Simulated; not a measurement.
# Geometry relaxation, with input and output: AlHO

AlHO, computed with RKS PBE0-D4/def2-TZVP.

Figures and captions count atoms from 1; the log counts them from 0 in places.

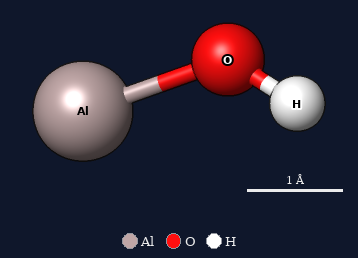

Figure 1. The structure as given in the input (ball-and-stick view, seen at a tilt). Sticks mark near contacts. Bond lengths as drawn: Al–O 1.71 Å and H–O 0.96 Å.

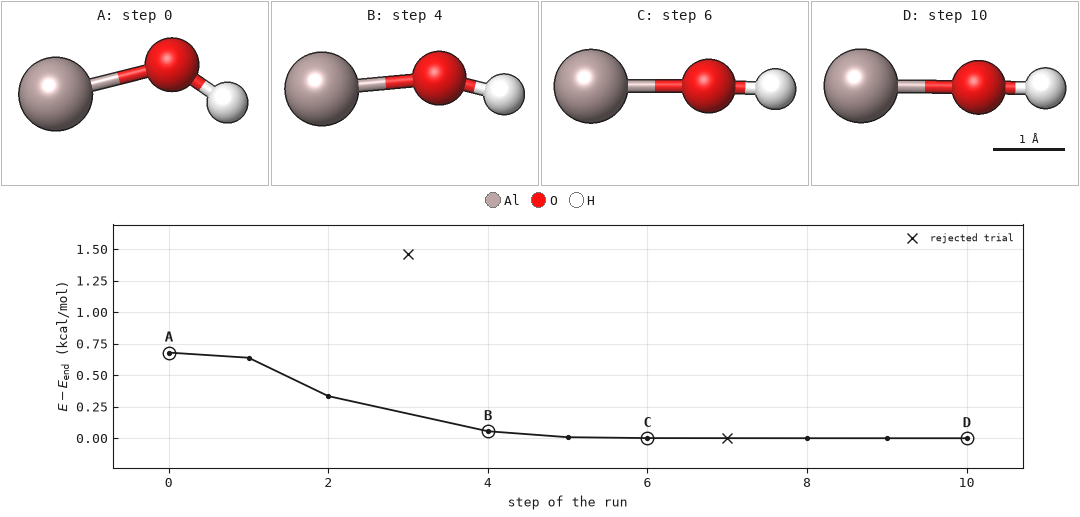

Figure 2. Frames of the relaxation (ball-and-stick view, seen at a tilt) above the curves, on which the letters mark them (the first geometry is step 0 here and step 1 in the log).

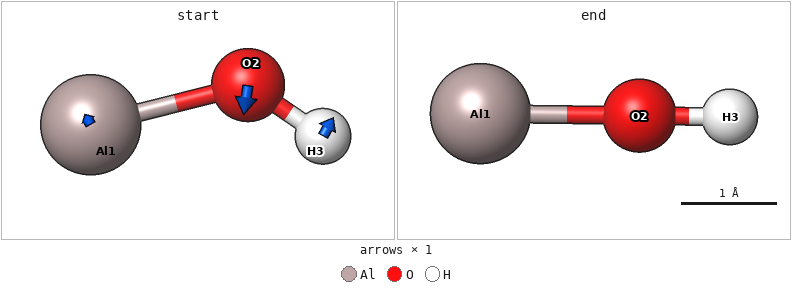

Figure 3. Before (left) and after (right) the relaxation, at one scale (ball-and-stick view, seen at a tilt). The blue arrows give the displacements, at true length. O2 moves most after the best rigid fit: 0.32 Å. Largest moves by element: O 0.32 Å, H 0.23 Å, Al 0.13 Å. Among the contacts that change: Al1–O2 1.707 → 1.674 Å, O2–H3 0.955 → 0.950 Å. Among the angles that change: Al1–O2–H3 131.5° → 179.9°. Over 10 geometry steps the energy falls by 0.68 kcal/mol. The largest force component goes from 0.22 to 0.00013 eV/Å. The line search rejected the trial steps at points 3, 7 (counted from 0) and went back. (Atoms are counted from 1 in the order of the input.)

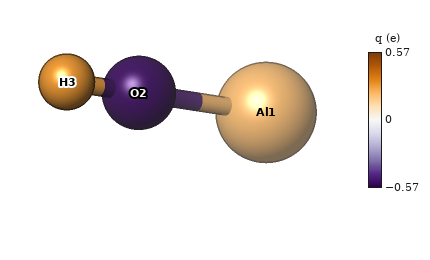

Figure 4. Mulliken charges, as the colour of each atom (ball-and-stick view, seen at an oblique angle; atoms are numbered from 1 in the order of the input; Mulliken charges depend strongly on the basis). By element: Al +0.25, O −0.54 and H +0.29 e.

The input that produced these results follows, with the program's output.

**The input**
```yaml
crystal:
  periodic: [false, false, false]
  atoms:
    - {symbol: Al, position_ang: [-0.632216, 2.061890, 1.339115]}
    - {symbol: O, position_ang: [-1.903630, 1.438854, 2.293098]}
    - {symbol: H, position_ang: [-2.612548, 0.832653, 2.086021]}
basis:
  gaussian: {orbitals: def2-TZVP}
hamiltonian: {xc: pbe0, dispersion: d4}
relax: {f_tol: 0.005, max_steps: 200}
```

Launched with:
```bash
dft run in.yaml --threads 8 --pin off --events-out ev --progress --plain --max-ram 19148MiB
```

**Log**
```
Functional definition: PBE0
  name "PBE0"
  cite "Adamo & Barone, J. Chem. Phys. 110, 6158 (1999) doi:10.1063/1.478522"
  cite "Perdew, Burke & Ernzerhof, Phys. Rev. Lett. 77, 3865 (1996) doi:10.1103/PhysRevLett.77.3865"
  parent pbe
  parameter a = 0.25
  parameter kappa = 0.804
  parameter beta = 0.06672455060314922
  exchange = (1 - a)*pbe_x(kappa = kappa, mu = beta*pi^2/3) + a*exact_x
  correlation = pbe_c(beta = beta)
474 factors; their error is unknown
mean field evaluation 1: about -8650.7422 eV, gradient 6.0e1 eV
mean field evaluation 2: about -8604.1167 eV, gradient 1.5e2 eV
mean field evaluation 4: about -8656.8677 eV, gradient 2.8e0 eV
mean field evaluation 8: about -8656.9006 eV, gradient 1.7e-2 eV
mean field -8656.90062126 eV, -318.1352299733 hartree, gradient 4.5e-5 eV, S^2 0.000000; 0 other end points of the search recorded, 0 dependent functions left out
the calculation of the forces begins
reference -8656.90064215 eV, -318.1352307412 hartree; 11, 11 occupied and 63, 63 virtual orbitals, 474 factors
relax step   1: F+E_penalty+E_count = -8656.92888559 eV  Δ(F+E_penalty+E_count) = +0.000e0 eV  max|allowed force component| = 2.239e-1 eV/Å  Δτ_max = 0.0000 Å  (24 SCF iters, accepted)
these checks for a lower state are left out or cut short: starts, cluster_reference, orbital_swaps, neighbouring_geometries, increment
474 factors; their error is unknown
mean field evaluation 16: about -8656.8846 eV, gradient 4.1e-1 eV
mean field -8656.90239103 eV, -318.1352950111 hartree, gradient 8.3e-6 eV, S^2 0.000000; 0 other end points of the search recorded, 0 dependent functions left out
the calculation of the forces begins
reference -8656.90241194 eV, -318.1352957795 hartree; 11, 11 occupied and 63, 63 virtual orbitals, 474 factors
relax step   2: F+E_penalty+E_count = -8656.93065739 eV  Δ(F+E_penalty+E_count) = -1.772e-3 eV  max|allowed force component| = 2.128e-1 eV/Å  Δτ_max = 0.0050 Å  (30 SCF iters, accepted)
these checks for a lower state are left out or cut short: starts, cluster_reference, orbital_swaps, neighbouring_geometries, increment
474 factors; their error is unknown
mean field -8656.91561226 eV, -318.1357808825 hartree, gradient 2.4e-5 eV, S^2 0.000000; 0 other end points of the search recorded, 0 dependent functions left out
the calculation of the forces begins
reference -8656.91563348 eV, -318.1357816621 hartree; 11, 11 occupied and 63, 63 virtual orbitals, 474 factors
relax step   3: F+E_penalty+E_count = -8656.94386480 eV  Δ(F+E_penalty+E_count) = -1.321e-2 eV  max|allowed force component| = 5.839e-1 eV/Å  Δτ_max = 0.0919 Å  (27 SCF iters, accepted)
these checks for a lower state are left out or cut short: starts, cluster_reference, orbital_swaps, neighbouring_geometries, increment
474 factors; their error is unknown
mean field evaluation 32: about -8656.2446 eV, gradient 1.6e1 eV
mean field -8656.86672100 eV, -318.1339841617 hartree, gradient 4.7e-6 eV, S^2 0.000000; 0 other end points of the search recorded, 0 dependent functions left out
the calculation of the forces begins
reference -8656.86674256 eV, -318.1339849540 hartree; 11, 11 occupied and 63, 63 virtual orbitals, 474 factors
relax step   4: F+E_penalty+E_count = -8656.89496254 eV  Δ(F+E_penalty+E_count) = +4.890e-2 eV  max|allowed force component| = 2.399e0 eV/Å  Δτ_max = 0.2000 Å  (32 SCF iters, rejected (line search))
these checks for a lower state are left out or cut short: starts, cluster_reference, orbital_swaps, neighbouring_geometries, increment
474 factors; their error is unknown
mean field -8656.92771127 eV, -318.1362255129 hartree, gradient 1.8e-5 eV, S^2 0.000000; 0 other end points of the search recorded, 0 dependent functions left out
the calculation of the forces begins
reference -8656.92773276 eV, -318.1362263026 hartree; 11, 11 occupied and 63, 63 virtual orbitals, 474 factors
relax step   5: F+E_penalty+E_count = -8656.95594604 eV  Δ(F+E_penalty+E_count) = -1.208e-2 eV  max|allowed force component| = 1.901e-2 eV/Å  Δτ_max = 0.0985 Å  (27 SCF iters, accepted)
these checks for a lower state are left out or cut short: starts, cluster_reference, orbital_swaps, neighbouring_geometries, increment
474 factors; their error is unknown
mean field -8656.92977021 eV, -318.1363011776 hartree, gradient 8.4e-6 eV, S^2 0.000000; 0 other end points of the search recorded, 0 dependent functions left out
the calculation of the forces begins
reference -8656.92979187 eV, -318.1363019736 hartree; 11, 11 occupied and 63, 63 virtual orbitals, 474 factors
relax step   6: F+E_penalty+E_count = -8656.95799722 eV  Δ(F+E_penalty+E_count) = -2.051e-3 eV  max|allowed force component| = 1.047e-2 eV/Å  Δτ_max = 0.0805 Å  (27 SCF iters, accepted)
these checks for a lower state are left out or cut short: starts, cluster_reference, orbital_swaps, neighbouring_geometries, increment
474 factors; their error is unknown
mean field evaluation 64: about -8656.9301 eV, gradient 4.3e-6 eV
mean field -8656.93008025 eV, -318.1363125712 hartree, gradient 4.3e-6 eV, S^2 0.000000; 0 other end points of the search recorded, 0 dependent functions left out
the calculation of the forces begins
reference -8656.93010192 eV, -318.1363133678 hartree; 11, 11 occupied and 63, 63 virtual orbitals, 474 factors
relax step   7: F+E_penalty+E_count = -8656.95830612 eV  Δ(F+E_penalty+E_count) = -3.089e-4 eV  max|allowed force component| = 2.803e-3 eV/Å  Δτ_max = 0.0326 Å  (27 SCF iters, accepted)
these checks for a lower state are left out or cut short: starts, cluster_reference, orbital_swaps, neighbouring_geometries, increment
474 factors; their error is unknown
mean field -8656.93004840 eV, -318.1363114006 hartree, gradient 4.2e-6 eV, S^2 0.000000; 0 other end points of the search recorded, 0 dependent functions left out
the calculation of the forces begins
reference -8656.93007007 eV, -318.1363121972 hartree; 11, 11 occupied and 63, 63 virtual orbitals, 474 factors
relax step   8: F+E_penalty+E_count = -8656.95827334 eV  Δ(F+E_penalty+E_count) = +3.278e-5 eV  max|allowed force component| = 7.178e-2 eV/Å  Δτ_max = 0.0262 Å  (27 SCF iters, rejected (line search))
these checks for a lower state are left out or cut short: starts, cluster_reference, orbital_swaps, neighbouring_geometries, increment
474 factors; their error is unknown
mean field -8656.93012090 eV, -318.1363140652 hartree, gradient 4.1e-6 eV, S^2 0.000000; 0 other end points of the search recorded, 0 dependent functions left out
the calculation of the forces begins
reference -8656.93014258 eV, -318.1363148618 hartree; 11, 11 occupied and 63, 63 virtual orbitals, 474 factors
relax step   9: F+E_penalty+E_count = -8656.95834535 eV  Δ(F+E_penalty+E_count) = -3.924e-5 eV  max|allowed force component| = 1.021e-2 eV/Å  Δτ_max = 0.0128 Å  (28 SCF iters, accepted)
these checks for a lower state are left out or cut short: starts, cluster_reference, orbital_swaps, neighbouring_geometries, increment
474 factors; their error is unknown
mean field -8656.93012496 eV, -318.1363142141 hartree, gradient 4.1e-6 eV, S^2 0.000000; 0 other end points of the search recorded, 0 dependent functions left out
the calculation of the forces begins
reference -8656.93014663 eV, -318.1363150107 hartree; 11, 11 occupied and 63, 63 virtual orbitals, 474 factors
relax step  10: F+E_penalty+E_count = -8656.95834998 eV  Δ(F+E_penalty+E_count) = -4.628e-6 eV  max|allowed force component| = 1.324e-2 eV/Å  Δτ_max = 0.0040 Å  (29 SCF iters, accepted)
these checks for a lower state are left out or cut short: starts, cluster_reference, orbital_swaps, neighbouring_geometries, increment
474 factors; their error is unknown
mean field -8656.93012802 eV, -318.1363143266 hartree, gradient 6.8e-6 eV, S^2 0.000000; 0 other end points of the search recorded, 0 dependent functions left out
the calculation of the forces begins
reference -8656.93014969 eV, -318.1363151231 hartree; 11, 11 occupied and 63, 63 virtual orbitals, 474 factors
relax step  11: F+E_penalty+E_count = -8656.95835358 eV  Δ(F+E_penalty+E_count) = -3.600e-6 eV  max|allowed force component| = 1.253e-4 eV/Å  Δτ_max = 0.0013 Å  (21 SCF iters, accepted)
474 factors; their error is unknown
mean field evaluation 96: about -8656.9115 eV, gradient 1.4e-1 eV
mean field -8656.93012802 eV, -318.1363143266 hartree, gradient 8.7e-6 eV, S^2 0.000000; 1 other end points of the search recorded, 0 dependent functions left out
the calculation of the forces begins
reference -8656.93014969 eV, -318.1363151231 hartree; 11, 11 occupied and 63, 63 virtual orbitals, 474 factors
Total energy: -8656.95837525 eV, -318.1373523934 hartree
Atom 0 at    -0.562425     2.143884     1.423220 Å, force    -0.000094    -0.000042     0.000083 eV/Å
Atom 1 at    -1.910435     1.326906     1.988069 Å, force     0.000010    -0.000036    -0.000125 eV/Å
Atom 2 at    -2.675534     0.862607     2.306945 Å, force     0.000084     0.000078     0.000042 eV/Å
Dipole moment:    -0.192421    -0.116879     0.079887 e Å
```

**Trajectory as extended XYZ (Å, eV, eV/Å), 11 frames, from step=1 to step=11**
```
3
Properties=species:S:1:pos:R:3:forces:R:3 step=1 energy=-8656.92889
Al   -0.6322    2.0619    1.3391   -0.0605  -0.0043   0.1179
O    -1.9036    1.4389    2.2931    0.1423   0.0287  -0.2239
H    -2.6125    0.8327    2.0860   -0.0818  -0.0244   0.1060
3
Properties=species:S:1:pos:R:3:forces:R:3 step=2 energy=-8656.93066
Al   -0.6305    2.0636    1.3403   -0.0417   0.0037   0.1001
O    -1.9026    1.4379    2.2882    0.0793  -0.0148  -0.2128
H    -2.6152    0.8319    2.0897   -0.0376   0.0111   0.1127
3
Properties=species:S:1:pos:R:3:forces:R:3 step=3 energy=-8656.94386
Al   -0.5948    2.0971    1.3593   -0.0468  -0.0181   0.0491
O    -1.8943    1.4133    2.2000   -0.5371  -0.4437  -0.1123
H    -2.6593    0.8230    2.1589    0.5839   0.4617   0.0633
3
Properties=species:S:1:pos:R:3:forces:R:3 step=4 energy=-8656.89496 accepted=F
Al   -0.5781    2.1308    1.4195    0.0603   0.0374  -0.0229
O    -1.9182    1.3319    2.0190    2.3383   1.4671  -0.8372
H    -2.6521    0.8707    2.2798   -2.3987  -1.5045   0.8600
3
Properties=species:S:1:pos:R:3:forces:R:3 step=5 energy=-8656.95595
Al   -0.5772    2.1196    1.3856    0.0083   0.0078   0.0044
O    -1.8990    1.3777    2.1083   -0.0132  -0.0166  -0.0190
H    -2.6723    0.8361    2.2243    0.0049   0.0088   0.0146
3
Properties=species:S:1:pos:R:3:forces:R:3 step=6 energy=-8656.95800
Al   -0.5660    2.1360    1.4085    0.0020   0.0023   0.0022
O    -1.9048    1.3472    2.0341    0.0070   0.0016  -0.0105
H    -2.6775    0.8501    2.2756   -0.0091  -0.0039   0.0083
3
Properties=species:S:1:pos:R:3:forces:R:3 step=7 energy=-8656.95831
Al   -0.5634    2.1413    1.4179    0.0013   0.0012   0.0006
O    -1.9082    1.3343    2.0044   -0.0028  -0.0028  -0.0020
H    -2.6768    0.8578    2.2959    0.0015   0.0016   0.0014
3
Properties=species:S:1:pos:R:3:forces:R:3 step=8 energy=-8656.95827 accepted=F
Al   -0.5615    2.1454    1.4255   -0.0065  -0.0041   0.0022
O    -1.9111    1.3237    1.9806   -0.0653  -0.0388   0.0296
H    -2.6757    0.8643    2.3122    0.0718   0.0429  -0.0319
3
Properties=species:S:1:pos:R:3:forces:R:3 step=9 energy=-8656.95834
Al   -0.5624    2.1433    1.4215   -0.0102  -0.0060   0.0047
O    -1.9099    1.3290    1.9929    0.0041   0.0021  -0.0028
H    -2.6761    0.8611    2.3038    0.0061   0.0039  -0.0019
3
Properties=species:S:1:pos:R:3:forces:R:3 step=10 energy=-8656.95835
Al   -0.5623    2.1438    1.4227   -0.0050  -0.0030   0.0022
O    -1.9103    1.3275    1.9892   -0.0082  -0.0051   0.0031
H    -2.6759    0.8621    2.3063    0.0132   0.0081  -0.0053
3
Properties=species:S:1:pos:R:3:forces:R:3 step=11 energy=-8656.95835
Al   -0.5624    2.1439    1.4232   -0.0001   0.0000   0.0001
O    -1.9104    1.3269    1.9881    0.0000   0.0000  -0.0001
H    -2.6755    0.8626    2.3069    0.0001   0.0001   0.0000
```

**Summary**

- outcome: converged
- total energy: −8656.9584 eV
- mean-field energy: −8656.9301 eV
- dispersion energy: −0.0282 eV
- SCF solution under orbital rotations: stable
- largest force (length of the vector) at the end: under 0.001 eV/Å
- dipole moment: 1.15 D
- hardware: 8 threads of Arm Neoverse V1, 23 GiB of memory available, shared host
- wall time: 2.7 s (CPU time 14 s)
- peak memory: 0.54 GiB
